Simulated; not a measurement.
# BH4+ (singlet): from Hartree-Fock to the top rungs at distance B1–H3 = 1.634 Å, aug-cc-pVDZ, part 2 of 2

Gaussian basis; aug-cc-pVDZ, core rule «outside noble gas», up to 1 orbitals frozen.

### Step 13. CASSCF and MRCISD+Q(relaxed), 6 electrons in 8 orbitals

The input, in.yaml:

```yaml
crystal:
  periodic: [false, false, false]
  atoms:
    - {symbol: B, position_ang: [0.000507, 0.020215, -0.020481]}
    - {symbol: H, position_ang: [-0.015076, 0.881641, 0.829352]}
    - {symbol: H, position_ang: [-0.028284, -1.127430, 1.142291]}
    - {symbol: H, position_ang: [0.021830, 0.870181, -0.881652]}
    - {symbol: H, position_ang: [0.016090, -0.841212, -0.870314]}
basis:
  gaussian: {orbitals: aug-cc-pVDZ}
total_charge: 1
correlation: {method: fic_mrcisd_q_relaxed, electrons: outside_noble_gas, active_space: {window: {electrons: 6, orbitals: 8}, shells: [{species: B, l: s, shell: 2}, {species: B, l: p, shell: 2}, {species: H, l: s, shell: 1}]}}
```

Command:

```
> dft run in.yaml --threads 2 --pin off --events-out ev --progress --plain --max-ram 31488MiB --backend cuda --devices 0, --max-vram 37GiB
```

Standard output, cut to the lines that bear on the results:

```text
Functional definition: HF
  name "HF"
  cite "Fock, Z. Phys. 61, 126 (1930) doi:10.1007/BF01340294"
  parent pbe
[...]
986 factors; integrals over basis functions are off by at most 2.1e-7 eV
[...]
mean field -721.48264760 eV, -26.5139982607 hartree, gradient 1.8e-6 eV, S^2 0.000000; 0 other end points of the search recorded, 0 dependent functions left out; unrestricted orbitals would lower it
reference -721.48264760 eV, -26.5139982607 hartree; 4, 4 occupied and 55, 55 virtual orbitals, 986 factors
state -723.78309749 eV, -26.5985382349 hartree
contracted CI cycle   1: correlation 0.00000000 eV, 0.0000000000 hartree, residual 1.03e1 eV
contracted CI cycle   2: correlation -1.56261773 eV, -0.0574251423 hartree, residual 2.54e0 eV
contracted CI cycle   3: correlation -1.65420552 eV, -0.0607909315 hartree, residual 8.86e-1 eV
contracted CI cycle   4: correlation -1.66580963 eV, -0.0612173748 hartree, residual 3.90e-1 eV
contracted CI cycle   5: correlation -1.66810362 eV, -0.0613016772 hartree, residual 1.77e-1 eV
contracted CI cycle   6: correlation -1.66860170 eV, -0.0613199815 hartree, residual 7.40e-2 eV
contracted CI cycle   7: correlation -1.66867549 eV, -0.0613226930 hartree, residual 2.90e-2 eV
contracted CI cycle   8: correlation -1.66868677 eV, -0.0613231077 hartree, residual 1.03e-2 eV
contracted CI cycle   9: correlation -1.66868821 eV, -0.0613231605 hartree, residual 3.61e-3 eV
contracted CI cycle  10: correlation -1.66868838 eV, -0.0613231670 hartree, residual 1.39e-3 eV
contracted CI cycle  11: correlation -1.66868841 eV, -0.0613231680 hartree, residual 5.69e-4 eV
state -723.78309749 eV, -26.5985382349 hartree; corrected -725.50597721 eV, -26.6618528970 hartree
Total energy: -725.50597721 eV, -26.6618528970 hartree
Checks for a lower state left out: starts, orbital_swaps
```

Wall time 3.9 s (1 × H100 (card shared with other runs) with 2 threads of AMD EPYC 7R13, shared host); peak host memory 0.82 GiB.

From the report: 846 determinants; active occupations 1.98, 1.96, 1.90, 0.12, 0.02, 0.01, 0.01, 0.01.

### Step 14. CASSCF and NEVPT2, 6 electrons in 8 orbitals

in.yaml: that of step 13 with these lines changed.

```diff
@@ -11,2 +11,2 @@
 total_charge: 1
-correlation: {method: fic_mrcisd_q_relaxed, electrons: outside_noble_gas, active_space: {window: {electrons: 6, orbitals: 8}, shells: [{species: B, l: s, shell: 2}, {species: B, l: p, shell: 2}, {species: H, l: s, shell: 1}]}}
+correlation: {method: sc_nevpt2, electrons: outside_noble_gas, active_space: {window: {electrons: 6, orbitals: 8}, shells: [{species: B, l: s, shell: 2}, {species: B, l: p, shell: 2}, {species: H, l: s, shell: 1}]}}
```

Command:

```
> dft run in.yaml --threads 1 --pin off --events-out ev --progress --plain --max-ram 2624MiB --backend cpu
```

Standard output:

```text
Functional definition: HF
  name "HF"
  cite "Fock, Z. Phys. 61, 126 (1930) doi:10.1007/BF01340294"
  parent pbe
  exchange = exact_x
  correlation = 0
986 factors; integrals over basis functions are off by at most 2.1e-7 eV
mean field evaluation 1: about -720.7993 eV, gradient 1.3e1 eV
mean field evaluation 2: about -720.7984 eV, gradient 1.3e1 eV
mean field evaluation 4: about -721.4801 eV, gradient 6.8e-1 eV
mean field evaluation 8: about -721.4826 eV, gradient 8.8e-5 eV
mean field -721.48264760 eV, -26.5139982607 hartree, gradient 1.8e-6 eV, S^2 0.000000; 0 other end points of the search recorded, 0 dependent functions left out; unrestricted orbitals would lower it
reference -721.48264760 eV, -26.5139982607 hartree; 4, 4 occupied and 55, 55 virtual orbitals, 986 factors
state -723.78309749 eV, -26.5985382349 hartree
state -723.78309749 eV, -26.5985382349 hartree; corrected -725.01995744 eV, -26.6439919998 hartree
Total energy: -725.01995744 eV, -26.6439919998 hartree
Checks for a lower state left out: starts, orbital_swaps
```

Run time: 2.6 s. Hardware: 1 thread of AMD EPYC 7R13, shared host.

From the report: 846 determinants; active occupations 1.98, 1.96, 1.90, 0.12, 0.02, 0.01, 0.01, 0.01.

### Step 15. Full CI

in.yaml: that of step 14 with these lines changed.

```diff
@@ -11,2 +11,2 @@
 total_charge: 1
-correlation: {method: sc_nevpt2, electrons: outside_noble_gas, active_space: {window: {electrons: 6, orbitals: 8}, shells: [{species: B, l: s, shell: 2}, {species: B, l: p, shell: 2}, {species: H, l: s, shell: 1}]}}
+correlation: {method: fci, electrons: outside_noble_gas}
```

Command:

```
> dft run in.yaml --threads 2 --pin off --events-out ev --progress --plain --max-ram 31488MiB --backend cuda --devices 0, --max-vram 37GiB
```

Standard output:

```text
Functional definition: HF
  name "HF"
  cite "Fock, Z. Phys. 61, 126 (1930) doi:10.1007/BF01340294"
  parent pbe
  exchange = exact_x
  correlation = 0
986 factors; integrals over basis functions are off by at most 2.1e-7 eV
mean field evaluation 1: about -720.7993 eV, gradient 1.3e1 eV
mean field evaluation 2: about -720.7984 eV, gradient 1.3e1 eV
mean field evaluation 4: about -721.4800 eV, gradient 6.8e-1 eV
mean field evaluation 8: about -721.4826 eV, gradient 8.8e-5 eV
mean field -721.48264760 eV, -26.5139982607 hartree, gradient 1.8e-6 eV, S^2 0.000000; 0 other end points of the search recorded, 0 dependent functions left out; unrestricted orbitals would lower it
1 core orbitals not correlated: weight in the atoms' cores, before any rotation towards them, 1.000 or more for the frozen orbitals, at most 0.000 for the correlated occupied ones
reference -721.48264760 eV, -26.5139982607 hartree; 3, 3 occupied and 55, 55 virtual orbitals, 986 factors
state -725.48821335 eV, -26.6612000871 hartree
Total energy: -725.48821335 eV, -26.6612000871 hartree
```

Wall time 15 s (1 × H100 (card shared with other runs) with 2 threads of AMD EPYC 7R13, shared host); peak host memory 1 GiB.

From the report: 240,117,056 determinants, symmetry A1.

### Step 16. Natural occupations

Natural occupations of the FCI state about the gap (report; correlated orbitals 1 to 10): 1.961, 1.937, 1.889, 0.108, 0.023, 0.014, 0.013, 0.012, 0.011, 0.006. The count of effectively unpaired electrons, Σ n²(2 − n)², is 0.11; a single determinant of this spin has 0.

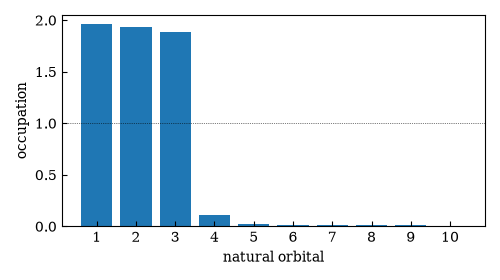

Natural occupations of the FCI state.

### Step 17. The ladder

The yardstick is full CI for this spin, exact in this basis with these frozen cores. Rows without a time are mean-field rows or come out of runs for another level: lower rungs of the coupled-cluster runs, CASSCF and MRCISD of the multireference runs, or the Hartree-Fock search. The times of RCCSD(T) include forces.

Differences are taken before rounding.

```csv
method,energy from the lowest RHF (kJ/mol),from FCI (kJ/mol),time
RHF,0.0,+386.5,
UHF,-1.7,+384.7,0.41 s
RMP2,-299.2,+87.3,
CISD,-358.7,+27.8,1.2 s
RCCSD,-374.1,+12.4,
RCCSD(T),-383.9,+2.6,1.6 s
BCCD(T),-383.9,+2.6,1.1 s
RCCSDT,-385.8,+0.7,
RCCSDT(Q),-386.4,+0.1,9.5 s
RCCSDTQ,-386.5,0.0,5.5 s (GPU)
CASSCF pair,-80.1,+306.4,
NEVPT2 pair,-317.9,+68.6,0.64 s
MRCISD pair,-369.8,+16.7,
MRCISD+Q pair,-387.7,-1.2,1.5 s (GPU)
CASSCF valence,-222.0,+164.5,
NEVPT2 valence,-341.3,+45.2,2.6 s
MRCISD valence,-380.5,+6.0,
MRCISD+Q valence,-385.5,+1.0,3 s (GPU)
MRCISD+Q(relaxed) valence,-388.2,-1.7,3.9 s (GPU)
FCI,-386.5,0,15 s (GPU)
```

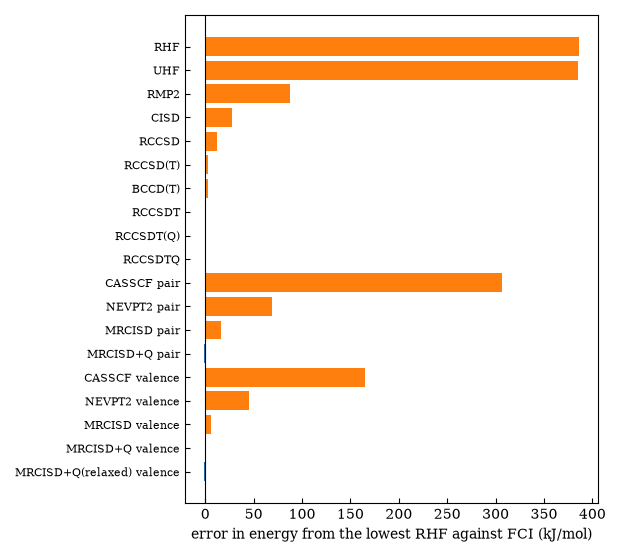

Error of each method against FCI.

Some runs used a GPU and others CPU threads alone; cost is compared among the CPU runs only.

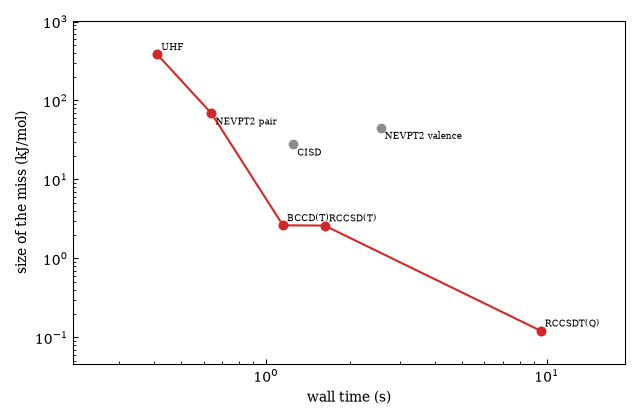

Miss against cost. Red marks the levels that no quicker level drawn beats. Times are from a shared host.

Not comparable, so not listed: CCSD(T) on UHF; CCSDT(Q) on UHF (they don't share determinant, frozen orbitals or solution with the rows shown, or repeat one).

### Step 18. Outcome

This closing draws on all 2 parts.

```
                         quantity                                                                                                      value
          FCI from the RHF energy                                                                                                 -4.0056 eV
                    RMP2 from FCI                                                                                               +87.3 kJ/mol
                   RCCSD from FCI                                                                                               +12.4 kJ/mol
                RCCSD(T) from FCI                                                                                                +2.6 kJ/mol
               RCCSDT(Q) from FCI                                                                                                +0.1 kJ/mol
             NEVPT2 pair from FCI                                                                                               +68.6 kJ/mol
           MRCISD+Q pair from FCI                                                                                                -1.2 kJ/mol
          NEVPT2 valence from FCI                                                                                               +45.2 kJ/mol
levels within 1 kcal/mol (43 meV)  RCCSD(T), BCCD(T), RCCSDT, RCCSDT(Q), RCCSDTQ, MRCISD+Q pair, MRCISD+Q valence, MRCISD+Q(relaxed) valence
                    T1 diagnostic                                                                                                      0.013
   effectively unpaired electrons                                                                                                       0.11
```

RCCSD(T) misses by +2.6 kJ/mol, 0.7 % of the correlation energy. MRCISD+Q pair, MRCISD+Q(relaxed) valence fall below full CI: the +Q correction isn't variational, and the cores differ from full CI's. One determinant dominates. Of the multireference levels listed MRCISD+Q valence comes nearest in total energy (+1.0 kJ/mol), which doesn't show that its space is the better one. These misses are within one basis, not against nature.

RCCSDT(Q) reaches 0.1 kJ/mol from the reference in 9.5 s; the quickest level in the cost chart, UHF, takes 0.41 s and misses by 384.7 kJ/mol.
